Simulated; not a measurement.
Molecular dynamics of C6H5Cl3Sn (part 1 of 3)

The run: molecular dynamics of C6H5Cl3Sn. Method and program: RKS PBE/def2-SVP.

The geometry comes from this level: PBE0-D4/def2-TZVP. Figures and captions count atoms from 1; the log counts them from 0 in places.

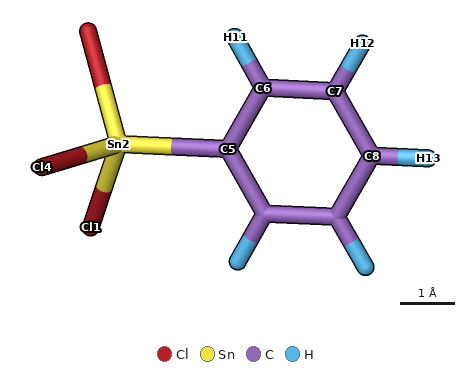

*The starting structure (stick view, seen at a tilt; atoms are numbered from 1 in the order of the input). Sticks mark near contacts.*

### Input
```yaml
crystal:
  periodic: [false, false, false]
  atoms:
    - {symbol: Cl, position_ang: [-1.061120, -3.521207, -1.596830]}
    - {symbol: Sn, position_ang: [0.195613, -1.617874, -1.960582]}
    - {symbol: Cl, position_ang: [2.393581, -2.236554, -2.307696]}
    - {symbol: Cl, position_ang: [-0.540527, -0.748590, -3.968994]}
    - {symbol: C, position_ang: [0.034180, -0.287521, -0.339048]}
    - {symbol: C, position_ang: [1.090563, 0.565532, -0.039865]}
    - {symbol: C, position_ang: [0.975938, 1.447789, 1.024068]}
    - {symbol: C, position_ang: [-0.185271, 1.474675, 1.782265]}
    - {symbol: C, position_ang: [-1.235591, 0.619396, 1.483445]}
    - {symbol: C, position_ang: [-1.129661, -0.266124, 0.421312]}
    - {symbol: H, position_ang: [2.005027, 0.542755, -0.622798]}
    - {symbol: H, position_ang: [1.797659, 2.113281, 1.261698]}
    - {symbol: H, position_ang: [-0.270997, 2.164643, 2.613776]}
    - {symbol: H, position_ang: [-2.140411, 0.638157, 2.079702]}
    - {symbol: H, position_ang: [-1.950783, -0.939059, 0.198848]}
basis:
  gaussian: {orbitals: def2-SVP}
hamiltonian: {xc: {name: PBE}}
md: {timestep: 1 fs, n_steps: 30, ensemble: nve, temperature: 1500, initial_velocities: maxwell_boltzmann, seed: 239}
```

Run as:
```bash
dft run in.yaml --threads 4 --pin off --events-out ev --progress --plain --max-ram 46080MiB --backend cuda --devices 0, --max-vram 37GiB
```

### What the program printed
```
Functional definition: PBE
  name "PBE"
  cite "Perdew, Burke & Ernzerhof, Phys. Rev. Lett. 77, 3865 (1996) doi:10.1103/PhysRevLett.77.3865"
  parent pbe
  parameter kappa = 0.804
  parameter beta = 0.06672455060314922
  exchange = pbe_x(kappa = kappa, mu = beta*pi^2/3)
  correlation = pbe_c(beta = beta)
2114 factors; their error is unknown
mean field evaluation 1: about -49653.9337 eV, gradient 6.5e1 eV
mean field evaluation 2: about -49563.6412 eV, gradient 1.7e2 eV
mean field evaluation 4: about -49666.3398 eV, gradient 9.9e0 eV
mean field evaluation 8: about -49666.5829 eV, gradient 1.2e-1 eV
mean field evaluation 16: about -49666.4712 eV, gradient 3.9e-4 eV
mean field -49666.47119948 eV, -1825.2091514377 hartree, gradient 6.6e-5 eV, S^2 0.000000; 0 other end points of the search recorded, 0 dependent functions left out
the calculation of the forces begins
reference -49666.47124434 eV, -1825.2091530863 hartree; 57, 57 occupied and 132, 132 virtual orbitals, 2114 factors
md step     0: t =     0.00 fs  T =  1500.0 K  F+E_penalty+E_count = -49666.47119948 eV  E_kin = 2.520570 eV  conserved = -49663.95062951 eV  (32 SCF iters)
these checks for a lower state are left out or cut short: starts, cluster_reference, orbital_swaps, neighbouring_geometries, increment
2114 factors; their error is unknown
mean field -49666.34632972 eV, -1825.2045625586 hartree, gradient 2.5e-5 eV, S^2 0.000000; 0 other end points of the search recorded, 0 dependent functions left out
the calculation of the forces begins
reference -49666.34637486 eV, -1825.2045642173 hartree; 57, 57 occupied and 132, 132 virtual orbitals, 2114 factors
md step     1: t =     1.00 fs  T =  1429.4 K  F+E_penalty+E_count = -49666.34632972 eV  E_kin = 2.401924 eV  conserved = -49663.94440576 eV  (31 SCF iters)
[... from here on the SCF iterations and repeated set-up lines of each step are left out, up to the last step ...]
md step     2: t =     2.00 fs  T =  1233.8 K  F+E_penalty+E_count = -49666.00646170 eV  E_kin = 2.073181 eV  conserved = -49663.93328063 eV  (32 SCF iters)
md step     3: t =     3.00 fs  T =  1007.5 K  F+E_penalty+E_count = -49665.61835417 eV  E_kin = 1.692919 eV  conserved = -49663.92543531 eV  (33 SCF iters)
md step     4: t =     4.00 fs  T =   826.1 K  F+E_penalty+E_count = -49665.30876309 eV  E_kin = 1.388182 eV  conserved = -49663.92058147 eV  (33 SCF iters)
md step     5: t =     5.00 fs  T =   734.1 K  F+E_penalty+E_count = -49665.15345571 eV  E_kin = 1.233581 eV  conserved = -49663.91987473 eV  (33 SCF iters)
md step     6: t =     6.00 fs  T =   733.0 K  F+E_penalty+E_count = -49665.15838206 eV  E_kin = 1.231676 eV  conserved = -49663.92670571 eV  (33 SCF iters)
md step     7: t =     7.00 fs  T =   762.8 K  F+E_penalty+E_count = -49665.22013118 eV  E_kin = 1.281833 eV  conserved = -49663.93829857 eV  (33 SCF iters)
md step     8: t =     8.00 fs  T =   749.8 K  F+E_penalty+E_count = -49665.19447830 eV  E_kin = 1.260001 eV  conserved = -49663.93447689 eV  (33 SCF iters)
md step     9: t =     9.00 fs  T =   750.3 K  F+E_penalty+E_count = -49665.17490640 eV  E_kin = 1.260722 eV  conserved = -49663.91418437 eV  (33 SCF iters)
md step    10: t =    10.00 fs  T =   880.2 K  F+E_penalty+E_count = -49665.41036863 eV  E_kin = 1.479017 eV  conserved = -49663.93135129 eV  (33 SCF iters)
md step    11: t =    11.00 fs  T =  1029.9 K  F+E_penalty+E_count = -49665.67988558 eV  E_kin = 1.730540 eV  conserved = -49663.94934545 eV  (33 SCF iters)
md step    12: t =    12.00 fs  T =  1050.1 K  F+E_penalty+E_count = -49665.70673117 eV  E_kin = 1.764565 eV  conserved = -49663.94216592 eV  (33 SCF iters)
md step    13: t =    13.00 fs  T =   966.1 K  F+E_penalty+E_count = -49665.55526115 eV  E_kin = 1.623429 eV  conserved = -49663.93183218 eV  (33 SCF iters)
md step    14: t =    14.00 fs  T =   862.8 K  F+E_penalty+E_count = -49665.37554646 eV  E_kin = 1.449787 eV  conserved = -49663.92575943 eV  (33 SCF iters)
md step    15: t =    15.00 fs  T =   800.2 K  F+E_penalty+E_count = -49665.26709312 eV  E_kin = 1.344690 eV  conserved = -49663.92240269 eV  (33 SCF iters)
md step    16: t =    16.00 fs  T =   810.2 K  F+E_penalty+E_count = -49665.28378499 eV  E_kin = 1.361361 eV  conserved = -49663.92242420 eV  (33 SCF iters)
md step    17: t =    17.00 fs  T =   888.1 K  F+E_penalty+E_count = -49665.42153953 eV  E_kin = 1.492372 eV  conserved = -49663.92916789 eV  (33 SCF iters)
md step    18: t =    18.00 fs  T =   970.5 K  F+E_penalty+E_count = -49665.57414925 eV  E_kin = 1.630862 eV  conserved = -49663.94328694 eV  (33 SCF iters)
md step    19: t =    19.00 fs  T =   953.3 K  F+E_penalty+E_count = -49665.54989320 eV  E_kin = 1.601881 eV  conserved = -49663.94801226 eV  (34 SCF iters)
md step    20: t =    20.00 fs  T =   849.2 K  F+E_penalty+E_count = -49665.34458317 eV  E_kin = 1.426908 eV  conserved = -49663.91767533 eV  (33 SCF iters)
md step    21: t =    21.00 fs  T =   868.0 K  F+E_penalty+E_count = -49665.37469718 eV  E_kin = 1.458522 eV  conserved = -49663.91617501 eV  (32 SCF iters)
md step    22: t =    22.00 fs  T =  1019.1 K  F+E_penalty+E_count = -49665.65962529 eV  E_kin = 1.712400 eV  conserved = -49663.94722527 eV  (33 SCF iters)
md step    23: t =    23.00 fs  T =  1088.3 K  F+E_penalty+E_count = -49665.77480351 eV  E_kin = 1.828734 eV  conserved = -49663.94606982 eV  (33 SCF iters)
md step    24: t =    24.00 fs  T =  1033.6 K  F+E_penalty+E_count = -49665.67194914 eV  E_kin = 1.736917 eV  conserved = -49663.93503211 eV  (33 SCF iters)
md step    25: t =    25.00 fs  T =   935.4 K  F+E_penalty+E_count = -49665.49980217 eV  E_kin = 1.571782 eV  conserved = -49663.92801987 eV  (33 SCF iters)
md step    26: t =    26.00 fs  T =   862.4 K  F+E_penalty+E_count = -49665.37317909 eV  E_kin = 1.449124 eV  conserved = -49663.92405464 eV  (33 SCF iters)
md step    27: t =    27.00 fs  T =   853.7 K  F+E_penalty+E_count = -49665.35801612 eV  E_kin = 1.434603 eV  conserved = -49663.92341349 eV  (33 SCF iters)
md step    28: t =    28.00 fs  T =   912.0 K  F+E_penalty+E_count = -49665.46175292 eV  E_kin = 1.532500 eV  conserved = -49663.92925248 eV  (33 SCF iters)
md step    29: t =    29.00 fs  T =   980.6 K  F+E_penalty+E_count = -49665.59084567 eV  E_kin = 1.647717 eV  conserved = -49663.94312845 eV  (33 SCF iters)
these checks for a lower state are left out or cut short: starts, cluster_reference, orbital_swaps, neighbouring_geometries, increment
2114 factors; their error is unknown
mean field -49665.55337579 eV, -1825.1754220390 hartree, gradient 9.9e-6 eV, S^2 0.000000; 0 other end points of the search recorded, 0 dependent functions left out
the calculation of the forces begins
reference -49665.55342050 eV, -1825.1754236821 hartree; 57, 57 occupied and 132, 132 virtual orbitals, 2114 factors
2114 factors; their error is unknown
mean field evaluation 256: about -49665.6664 eV, gradient 3.5e-1 eV
mean field -49665.55337579 eV, -1825.1754220390 hartree, gradient 1.9e-5 eV, S^2 0.000000; 1 other end points of the search recorded, 0 dependent functions left out
the calculation of the forces begins
reference -49665.55342050 eV, -1825.1754236821 hartree; 57, 57 occupied and 132, 132 virtual orbitals, 2114 factors
md step    30: t =    30.00 fs  T =   953.8 K  F+E_penalty+E_count = -49665.55337579 eV  E_kin = 1.602709 eV  conserved = -49663.95066702 eV  (34 SCF iters)
```

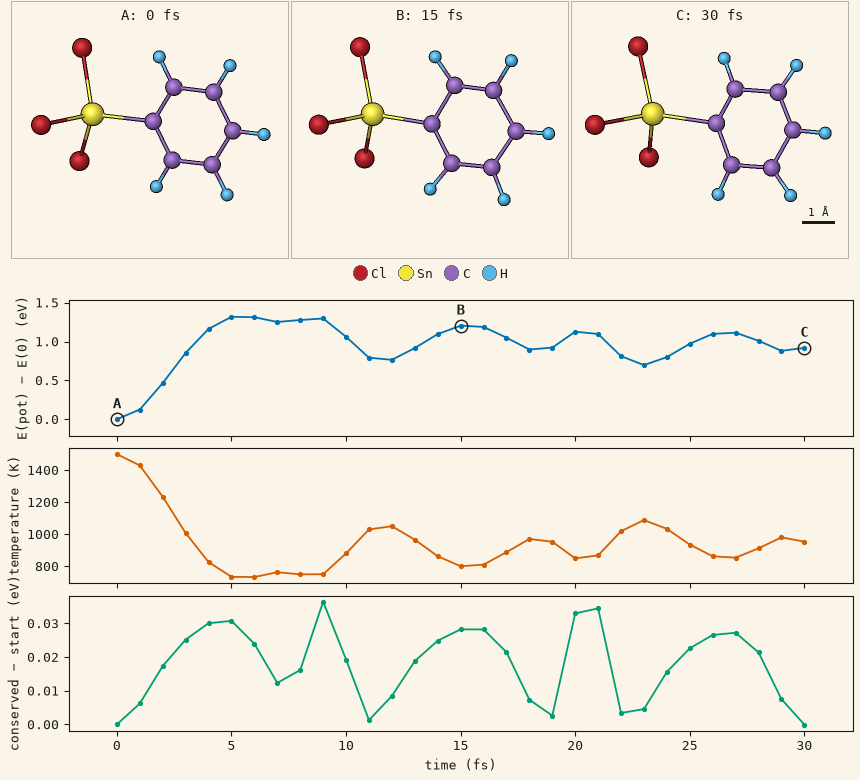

*Frames of the molecular dynamics (ball-and-stick, seen at a tilt) above the curves, on which the letters mark them.*

The trajectory kept here has 31 frames over 30 fs. The temperature starts at 1500 K, ranges from 733 to 1500 K and averages 924 K over the second half. The potential energy ends 0.918 eV above its first value. The conserved quantity stays within 0.036 eV. After an unweighted best fit of the last frame on the first, the root-mean-square displacement is 0.24 Å, and Cl1 has moved furthest (0.51 Å).

```
Total energy: -49665.55342050 eV, -1825.1754236821 hartree
Atom 0 at    -0.935823    -3.495299    -1.344467 Å, force    -0.246572    -0.181287    -0.116467 eV/Å
Atom 1 at     0.183095    -1.522088    -1.999987 Å, force     0.449590    -0.863480     0.406483 eV/Å
Atom 2 at     2.414617    -2.309341    -2.431157 Å, force    -0.319578     0.355931     0.198586 eV/Å
Atom 3 at    -0.522157    -0.886676    -4.133074 Å, force    -0.231382     0.224244    -0.266443 eV/Å
Atom 4 at    -0.024913    -0.307592    -0.222807 Å, force    -3.564863    -1.605491    -2.537846 eV/Å
Atom 5 at     1.057899     0.388414     0.076910 Å, force     2.945569     1.575242     2.938875 eV/Å
Atom 6 at     1.016608     1.224480     1.263835 Å, force     2.042117    -2.235073    -3.787889 eV/Å
Atom 7 at    -0.150619     1.324961     1.838264 Å, force    -4.171135     1.869037     3.411207 eV/Å
Atom 8 at    -1.370667     0.693131     1.442712 Å, force     1.406878     1.513630     1.035784 eV/Å
Atom 9 at    -1.324319    -0.134497     0.360278 Å, force     0.859700     0.007967     0.262995 eV/Å
Atom 10 at     2.041003     0.106513    -0.291893 Å, force     0.428226     0.167667    -0.657178 eV/Å
Atom 11 at     1.909372     1.586193     1.684218 Å, force     1.536065     1.017225     0.553894 eV/Å
Atom 12 at    -0.218023     2.023102     2.707941 Å, force    -0.075331    -0.419373    -0.090850 eV/Å
Atom 13 at    -2.222027     0.975403     2.075344 Å, force    -0.477591    -0.430694    -0.344072 eV/Å
Atom 14 at    -2.263198    -0.599601     0.145236 Å, force    -0.581693    -0.995546    -1.007077 eV/Å
Dipole moment:    -0.152396     0.769507     0.726397 e Å
```

### Trajectory as extended XYZ (Å, eV, eV/Å), 31 frames, from step=0 to step=30
```
15
Properties=species:S:1:pos:R:3:forces:R:3 step=0 time_fs=0.0 energy=-49666.47120 temperature=1500.0
Cl   -1.0611   -3.5212   -1.5968   -0.4648  -0.6742   0.1557
Sn    0.1956   -1.6179   -1.9606   -0.0181   0.1768   0.2308
Cl    2.3936   -2.2366   -2.3077    0.8015  -0.2033  -0.1048
Cl   -0.5405   -0.7486   -3.9690   -0.2775   0.3365  -0.7406
C     0.0342   -0.2875   -0.3390    0.0102  -0.1619  -0.2427
C     1.0906    0.5655   -0.0399    0.2724  -0.0186  -0.1755
C     0.9759    1.4478    1.0241    0.1797   0.1724   0.0686
C    -0.1853    1.4747    1.7823   -0.0232   0.1907   0.2316
C    -1.2356    0.6194    1.4834   -0.2091   0.0266   0.1493
C    -1.1297   -0.2661    0.4213   -0.2380  -0.2096  -0.0694
H     2.0050    0.5428   -0.6228    0.5069  -0.0223  -0.3135
H     1.7977    2.1133    1.2617    0.4632   0.3721   0.1299
H    -0.2710    2.1646    2.6138   -0.0481   0.3862   0.4646
H    -2.1404    0.6382    2.0797   -0.5095   0.0077   0.3320
H    -1.9508   -0.9391    0.1988   -0.4456  -0.3791  -0.1159
15
Properties=species:S:1:pos:R:3:forces:R:3 step=1 time_fs=1.0 energy=-49666.34633 temperature=1429.4
Cl   -1.0546   -3.5170   -1.5890   -0.4993  -0.7256   0.1633
Sn    0.1946   -1.6142   -1.9622    0.0566   0.1645   0.3061
Cl    2.3928   -2.2390   -2.3118    0.7827  -0.1939  -0.1027
Cl   -0.5382   -0.7551   -3.9701   -0.3131   0.3732  -0.8230
C     0.0421   -0.2799   -0.3369   -1.0085  -1.1614  -0.5734
C     1.0900    0.5389   -0.0445    0.4750   1.4465   0.9904
C     0.9687    1.4440    1.0403    2.3955   0.4685  -1.0447
C    -0.1762    1.4740    1.7919   -0.8579  -0.4859  -0.0333
C    -1.2537    0.6191    1.4771    0.6200   0.3405   0.1409
C    -1.1349   -0.2680    0.4175   -0.5049   0.0609   0.2791
H     1.9902    0.5618   -0.6358    0.7278  -0.1199  -0.4426
H     1.8751    2.1296    1.1973   -1.2226  -0.6758   0.1878
H    -0.2467    2.1418    2.6205   -0.1746   0.8296   0.9704
H    -2.1726    0.6385    2.0535   -0.4144   0.0625   0.3663
H    -1.9976   -0.9122    0.2385   -0.0622  -0.3837  -0.3846
15
Properties=species:S:1:pos:R:3:forces:R:3 step=2 time_fs=2.0 energy=-49666.00646 temperature=1233.8
Cl   -1.0482   -3.5130   -1.5811   -0.5311  -0.7730   0.1712
Sn    0.1935   -1.6105   -1.9639    0.1331   0.1423   0.3629
Cl    2.3922   -2.2415   -2.3159    0.7590  -0.1829  -0.0991
Cl   -0.5359   -0.7616   -3.9714   -0.3472   0.4079  -0.9030
C     0.0493   -0.2732   -0.3353   -2.1033  -2.1416  -0.8988
C     1.0898    0.5135   -0.0483    1.1308   2.7958   1.7833
C     0.9634    1.4406    1.0558    3.9719   0.4364  -2.1857
C    -0.1679    1.4729    1.8015   -1.6313  -0.7873   0.0386
C    -1.2713    0.6191    1.4709    1.1388   0.5726   0.2543
C    -1.1405   -0.2697    0.4140   -0.9082   0.2005   0.5700
H     1.9824    0.5796   -0.6530    0.6411  -0.2156  -0.3688
H     1.9408    2.1394    1.1347   -2.3093  -1.2345   0.4889
H    -0.2241    2.1270    2.6365   -0.2564   0.9623   1.1082
H    -2.2087    0.6394    2.0308   -0.1381   0.1099   0.2907
H    -2.0451   -0.8891    0.2745    0.4502  -0.2927  -0.6128
15
Properties=species:S:1:pos:R:3:forces:R:3 step=3 time_fs=3.0 energy=-49665.61835 temperature=1007.5
Cl   -1.0420   -3.5092   -1.5731   -0.5598  -0.8159   0.1788
Sn    0.1925   -1.6068   -1.9654    0.2092   0.1090   0.4024
Cl    2.3919   -2.2440   -2.3201    0.7301  -0.1700  -0.0939
Cl   -0.5337   -0.7679   -3.9730   -0.3791   0.4399  -0.9792
C     0.0547   -0.2682   -0.3343   -3.1374  -2.9823  -1.1661
C     1.0906    0.4903   -0.0507    2.0315   3.9464   2.2069
C     0.9612    1.4375    1.0694    4.8358   0.1792  -3.1196
C    -0.1609    1.4711    1.8111   -2.2353  -0.6842   0.4702
C    -1.2880    0.6196    1.4649    1.4227   0.7471   0.4461
C    -1.1468   -0.2714    0.4109   -1.2717   0.3007   0.7942
H     1.9806    0.5954   -0.6737    0.3181  -0.3333  -0.1216
H     1.9844    2.1374    1.0767   -2.8275  -1.4020   0.8573
H    -0.2039    2.1214    2.6631   -0.2997   0.7271   0.7752
H    -2.2462    0.6414    2.0109    0.2334   0.1486   0.1639
H    -2.0882   -0.8688    0.3047    0.9297  -0.2102  -0.8148
```

Timing: the run behind this (15 atoms in its input) took 31 s on one NVIDIA H100 GPU, with 4 threads of AMD EPYC 7R13. The host and GPU were shared, so the time is rough. The program was a development build.
